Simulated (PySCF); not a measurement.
**Polarizability calculation of SiHCl$_{3}$O**

System: SiHCl$_{3}$O (Si(OH)Cl3), SMILES O[Si](Cl)(Cl)Cl.
Method: PBE0/cc-pVDZ, RKS (PySCF 2.14.0).

The geometry comes from this level: GFN2-xTB.

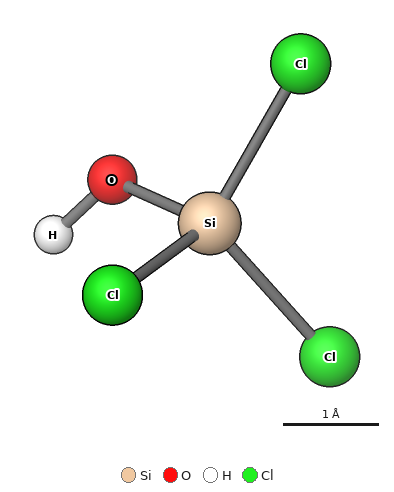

**Figure 1.** The structure as given in the input (ball-and-stick view, seen at a tilt).

Input (calc.py):
```python
import numpy
from pyscf import gto, dft
from pyscf.prop.polarizability import rks

mol = gto.M(
    atom='''
Si    -0.058580    -0.108950    -0.319380
O     -0.059860    -0.099400     1.298220
H      0.317580     0.591110     1.840140
Cl     1.836110    -0.109330    -1.009170
Cl    -1.019310     1.519070    -1.021840
Cl    -1.015950    -1.792500    -0.787970
''',
    basis='cc-pvdz',
    max_memory=1860,
    verbose=4,
    spin=0,
)

myscf = dft.RKS(mol)
myscf.xc = 'pbe0'
myscf.conv_tol = 1e-10
myscf.grids.level = 2
myscf.kernel()
if not myscf.converged:
    myscf = myscf.newton().run(myscf.mo_coeff, myscf.mo_occ)

e_final = myscf.e_tot
print('E(%s) = %.9f' % ('PBE0', e_final))
pol = rks.Polarizability(myscf)
alpha = pol.polarizability()
print('isotropic polarizability %.4f bohr^3' % (numpy.trace(alpha) / 3))
alpha_w = pol.polarizability_with_freq(freq=0.0774)
```

Run as:
```bash
OMP_NUM_THREADS=1 python calc.py
```

The program's output:
```
PySCF version 2.14.0

[INPUT] num. atoms = 6
[INPUT] num. electrons = 74
[INPUT] charge = 0
[INPUT] spin (= nelec alpha-beta = 2S) = 0
[INPUT] symmetry False subgroup None
[INPUT] Mole.unit = angstrom
[INPUT] Symbol           X                Y                Z      unit          X                Y                Z       unit  Magmom
[INPUT]  1 Si    -0.058580000000  -0.108950000000  -0.319380000000 AA   -0.110700156377  -0.205885661271  -0.603540729664 Bohr   0.0
[INPUT]  2 O     -0.059860000000  -0.099400000000   1.298220000000 AA   -0.113119005816  -0.187838776782   2.453280249433 Bohr   0.0
[INPUT]  3 H      0.317580000000   0.591110000000   1.840140000000 AA    0.600139222639   1.117036009492   3.477360630857 Bohr   0.0
[INPUT]  4 Cl     1.836110000000  -0.109330000000  -1.009170000000 AA    3.469745034575  -0.206603757199  -1.907054913127 Bohr   0.0
[INPUT]  5 Cl    -1.019310000000   1.519070000000  -1.021840000000 AA   -1.926216736030   2.870626264043  -1.930997743126 Bohr   0.0
[INPUT]  6 Cl    -1.015950000000  -1.792500000000  -0.787970000000 AA   -1.919867256252  -3.387334078283  -1.489047494374 Bohr   0.0

nuclear repulsion = 452.331824132847
number of shells = 28
number of NR pGTOs = 197
number of NR cGTOs = 91
basis = cc-pvdz
ecp = {}

******** <class 'pyscf.dft.rks.RKS'> ********
method = RKS
initial guess = minao
damping factor = 0
level_shift factor = 0
DIIS = <class 'pyscf.scf.diis.CDIIS'>
diis_start_cycle = 1
diis_space = 8
diis_damp = 0
SCF conv_tol = 1e-10
SCF conv_tol_grad = None
SCF max_cycles = 50
direct_scf = True
direct_scf_tol = 1e-13
XC library pyscf.dft.libxc version 7.0.0
    S. Lehtola, C. Steigemann, M. J.T. Oliveira, and M. A.L. Marques.,  SoftwareX 7, 1–5 (2018)
XC functionals = pbe0
radial grids:
    Treutler-Ahlrichs [JCP 102, 346 (1995); DOI:10.1063/1.469408] (M4) radial grids

becke partition: Becke, JCP 88, 2547 (1988); DOI:10.1063/1.454033
pruning grids: <function nwchem_prune>
grids dens level: 2
symmetrized grids: False
atomic radii adjust function: <function treutler_atomic_radii_adjust>
small_rho_cutoff = 0
Set gradient conv threshold to 1e-05
Initial guess from minao.
tot grids = 63744
init E= -1746.17436074026
  HOMO = -0.371436995999059  LUMO = -0.0336361204245557  gap/eV = 9.19203
cycle= 1 E= -1745.3619077094  delta_E= 0.812  |g|= 0.734  |ddm|= 2.23
  HOMO = -0.248934986268806  LUMO = -0.0171864576800664  gap/eV = 6.30620
cycle= 2 E= -1745.23580234337  delta_E= 0.126  |g|= 1.09  |ddm|= 1.26
  HOMO = -0.329774321623732  LUMO = 0.0105671308657702  gap/eV = 9.26116
cycle= 3 E= -1745.47178119893  delta_E= -0.236  |g|= 0.0916  |ddm|= 0.798
  HOMO = -0.342212757560203  LUMO = 0.00706414831860513  gap/eV = 9.50431
cycle= 4 E= -1745.47362706826  delta_E= -0.00185  |g|= 0.0305  |ddm|= 0.105
  HOMO = -0.341605726015997  LUMO = 0.00563285499121768  gap/eV = 9.44884
cycle= 5 E= -1745.47384775099  delta_E= -0.000221  |g|= 0.00931  |ddm|= 0.0319
  HOMO = -0.340726565484333  LUMO = 0.00712160279594976  gap/eV = 9.46543
cycle= 6 E= -1745.47387130438  delta_E= -2.36e-05  |g|= 0.0011  |ddm|= 0.00917
  HOMO = -0.340821573417232  LUMO = 0.0069869795066384  gap/eV = 9.46435
cycle= 7 E= -1745.47387161873  delta_E= -3.14e-07  |g|= 0.000213  |ddm|= 0.00114
  HOMO = -0.340805635846812  LUMO = 0.0069936449042296  gap/eV = 9.46410
cycle= 8 E= -1745.47387163024  delta_E= -1.15e-08  |g|= 6.33e-05  |ddm|= 0.000267
  HOMO = -0.340806091335788  LUMO = 0.00699568448351018  gap/eV = 9.46417
cycle= 9 E= -1745.47387163139  delta_E= -1.15e-09  |g|= 1.16e-05  |ddm|= 7.33e-05
  HOMO = -0.340806038132592  LUMO = 0.00699528149978645  gap/eV = 9.46416
cycle= 10 E= -1745.47387163142  delta_E= -3.18e-11  |g|= 2.9e-06  |ddm|= 1.17e-05
  HOMO = -0.340806402099241  LUMO = 0.00699511823438614  gap/eV = 9.46416
```

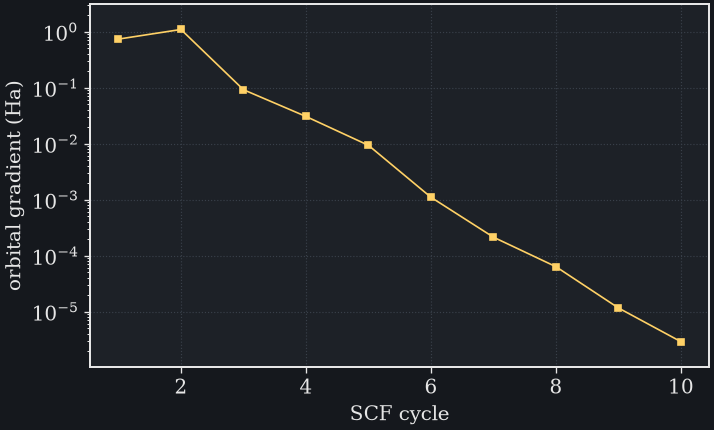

**Figure 2.** Convergence of the self-consistent field: orbital gradient against the SCF cycle. The residual falls almost steadily, with no more than small rises.

```
Extra cycle  E= -1745.47387163142  delta_E= 8.19e-12  |g|= 2.82e-06  |ddm|= 4.64e-06
converged SCF energy = -1745.47387163142
E(PBE0) = -1745.473871631
Isotropic polarizability 48.6553245621
Polarizability anisotropy 11.5755856692
isotropic polarizability 48.6553 bohr^3
```

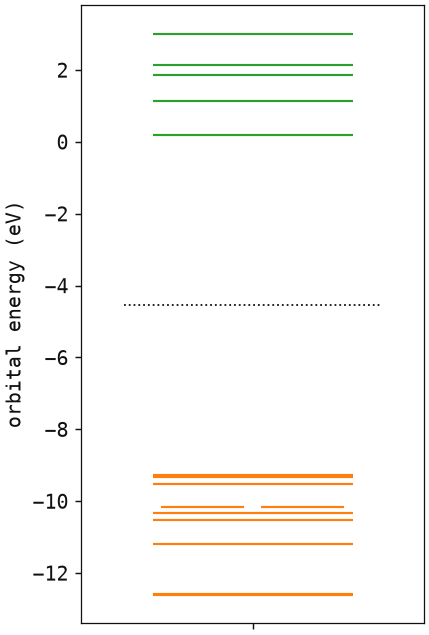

**Figure 3.** Orbital energies near the frontier; the dotted line parts filled from empty levels, and levels within 0.02 eV of each other stand side by side. Highest filled −9.27 eV, lowest empty 0.19 eV, 9.46 eV apart.

Key numbers:

- outcome: converged
- total energy: −1745.473872 hartree
- basis functions: 91
- HOMO: −9.27 eV
- LUMO: 0.19 eV
- dipole moment: 1.70 D
- hardware: 1 thread of Arm Neoverse V1, 24 GiB of memory available, shared host
- wall time: 4.7 min
- peak memory: 0.46 GiB
